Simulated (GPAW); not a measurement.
# TiSe2 (model structure): what the settings do to the optical spectrum, part 2 of 2

How far do the settings move the optical read-outs of TiSe2 (model structure)? The cell was made here by substitution or stacking, whether or not such a phase is known. The cell given below was relaxed beforehand with the unnamed code.

GPAW 26.7.0; DFT, PBE, plane-wave PAW (GPAW data sets), scalar-relativistic, RPA, optical limit.

So far. Step 2 (Ground state): There are states at the Fermi level within the smearing, so the occupations stay smeared and the carriers get a Drude term. Step 5 (Fewer bands): The strongest peak stays at 3.62 eV.

## Step 8: Coarser mesh, 12×12×1

The spectrum is a sum over the zone, so the mesh is the first thing to converge.

This step: DFT, PBE, plane-wave PAW (GPAW data sets), scalar-relativistic, bands at fixed density (GPAW 26.7.0).

Contents of nscf.py:

```python
from ase.dft.bandgap import bandgap
from gpaw import GPAW, FermiDirac

calc = GPAW('gs.gpw').fixed_density(kpts={'size': (12, 12, 1), 'gamma': True}, nbands=37, convergence={'bands': 31},
                                    occupations=FermiDirac(0.05), txt='nscf.txt')
print('gap (eV)', bandgap(calc, output=None)[0])
print('direct gap (eV)', bandgap(calc, direct=True, output=None)[0])
calc.write('full.gpw', mode='all')
```

Started as:

```
$ OMP_NUM_THREADS=1 python nscf.py
```

Numbers of over 12 decimals in the logs are rounded to 6 here.

What it wrote:

```text
Diagonalizing LCAO Hamiltonian
Converting LCAO to pw mode
convergence criteria:
- Maximum integral of absolute [eigenst]ate change: 4e-08 eV^2 / valence electron
maximum number of iterations: 150

SCF iterations
|iter     |      energy | eigst |  dens |
|iter:   1||             | +2.54 |       |
|iter:   2||             | +1.20 |       |
|iter:   3||             | +0.19 |       |
[...]
|iter:   9||             | -5.85 |       |
|iter:  10||             | -6.64 |       |
|iter:  11||             | -7.49c|       |
SCF steps: 11
  __  _  _
 | _ |_)|_||  |
 |__||  | ||/\| - 26.7.0

Versions:
  Python: 3.12.14
  ASE:    3.29.0
  Numpy:  2.5.5
  Scipy:  1.18.1
  Libxc:  7.0.0

Input parameters:
  mode=PW(ecut=400.0),
  convergence={'bands': 31},
  gpts=array([18, 18, 90]),
  kpts=MonkhorstPack(size=(12, 12, 1), gamma=True),
  maxiter=150,
  nbands=37,
  occupations=Occupations(name='fermi-dirac', width=0.05, fixmagmom=False),
  parallel={},
  xc=XC(name='PBE')

--- standard output ---
gap (eV) 0.0
direct gap (eV) 0.0
```

## Step 9: Dielectric function on the coarser mesh, 12×12×1

A change of the response mesh tests the sum over the zone.

This step: DFT, PBE, plane-wave PAW (GPAW data sets), scalar-relativistic, RPA, optical limit (GPAW 26.7.0).

Contents of df.py:

```python
from gpaw.response.df import DielectricFunction

df = DielectricFunction('full.gpw', frequencies={'type': 'nonlinear', 'domega0': 0.03, 'omega2': 8},
                        ecut=50,
                        eta=0.1,
                        nbands=31,
                        truncation='2D',
                        rate=0.2,
                        txt='df.txt')
for direction in ['x']:
    df.get_polarizability(xc='RPA', direction=direction, filename=f'df_{direction}.csv')
```

Started as:

```
$ OMP_NUM_THREADS=1 python df.py
```

What it wrote:

```text
Using integrator: PointIntegrator
NonLinearFrequencyDescriptor(from 0.000 to 70.275 eV, 506 points)
Nonperiodic BCs:  [False False  True]
Using integrator: PointIntegrator
NonLinearFrequencyDescriptor(from 0.000 to 70.275 eV, 506 points)
Nonperiodic BCs:  [False False  True]
Using integrator: PointIntegrator

Calculating chi0 body with:
    Ground state adapter containing:
    Number of spins: 1
    Number of kpoints: 144
    Number of irreducible kpoints: 74
    Number of completely occupied states: 10
    Number of partially occupied states: 14

[...]
Integral kind: spectral function wings

Calculating drude chi0 with:
    Number of frequency points:506
    Plasma frequency decay rate: 0.2 eV

    Ground state adapter containing:
    Number of spins: 1
    Number of kpoints: 144
    Number of irreducible kpoints: 74
    Number of completely occupied states: 10
    Number of partially occupied states: 14

Symmetries of q_c:
    Direct symmetries (Uq -> q): 1
    Indirect symmetries (TUq -> q): 1
In total 2 allowed symmetries.

74 groups of equivalent kpoints. 48.611111% reduction.

Integral kind: intraband
Plasma frequency:
[[1.19+0.j 0.  +0.j 0.  +0.j]
 [0.  +0.j 1.19-0.j 0.  -0.j]
 [0.  +0.j 0.  -0.j 0.01-0.j]]
```

The sum runs over mesh points 0.17 Å⁻¹ apart with no interpolation, so peaks are partly noise of the mesh, and the Drude plasma energy, a sum over the Fermi surface, isn't converged.

The absorbance of the free sheet has structure finer than the step of the table below, so its rows give means over 0.5 eV, whole bins alone (the curve runs from 0.619 to 9.96 eV). Peaks (eV: height): base run 1.31: 12.5, 3.64: 13.3, 4.75: 11.5, 9.55: 11.0; dielectric function on the coarser mesh, 12×12×1 0.65: 6.00, 1.14: 15.6, 1.84: 7.36, 3.55: 13.0, 3.85: 13.0, 4.52: 11.6.

The runs together. Absorbance of the free sheet against photon energy; means over each step:

```
photon energy (eV)  base run (%)  dielectric function on the coarser mesh, 12×12×1 (%)
               1.0          8.28                                                  9.78
               1.5          7.72                                                  5.41
               2.0          4.03                                                  4.67
               2.5          5.15                                                  4.94
               3.0          6.01                                                  6.15
               3.5          11.3                                                  11.0
               4.0          10.7                                                  10.9
               4.5          10.9                                                  11.0
               5.0          9.51                                                  9.49
               5.5          7.15                                                  7.11
               6.0          4.47                                                  4.59
               6.5          3.42                                                  3.53
               7.0          4.41                                                  4.21
               7.5          6.95                                                  7.12
               8.0          7.41                                                  7.43
               8.5          8.53                                                  8.42
               9.0          9.44                                                  9.55
               9.5          10.7                                                  10.6
```

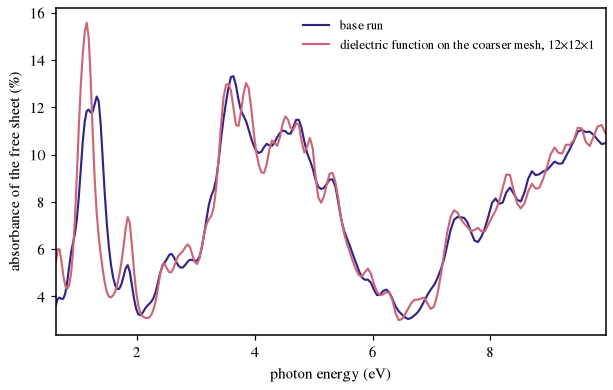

Absorbance of the free sheet, plotted against photon energy.

## Step 10: Summary of results

```json
{
  "strongest absorbance peak": "3.62 eV",
  "peak absorbance": "13.3 %"
}
```

In the base run the highest peak of the absorbance, the carriers’ rise at the lowest energies apart, is 13.3 % of normally incident light, at 3.62 eV (E ∥ x, up to 10 eV). The carriers' damping of 0.2 eV is typed, not computed; it shapes the response at the lowest energies. The run has no spin polarisation; magnetic order or correlation, untested here, could change the spectrum. The sum runs over mesh points, so small or evenly spaced maxima can still be ripples of the mesh. The curves end at 10 eV, about where the summed bands run out. GPAW gives the polarisability directly, with the Coulomb interaction cut off across the sheet. In this version of GPAW the matrix elements of the optical limit are incomplete, which can lower ε − 1 by up to a tenth where first-row anions or d states rule, and shift it by more in d metals. GPAW's carrier term has the form −ωp²/(ω + i·rate)², which damps like twice the rate and fails at low energy, so the curves leave the lowest energies out.

[Machine, clock and banner lines and Python warnings are left out of the logs.]

[Logs are printed without paths, hosts, clocks, repeated set-up lines and the standing remarks that a program may print on its own settings, such as how far it seeks lower states.]

[Hosts, paths, dates, database ids (printed as entryN), source tags and the programs' standing remarks are cut or masked in the printed files.]
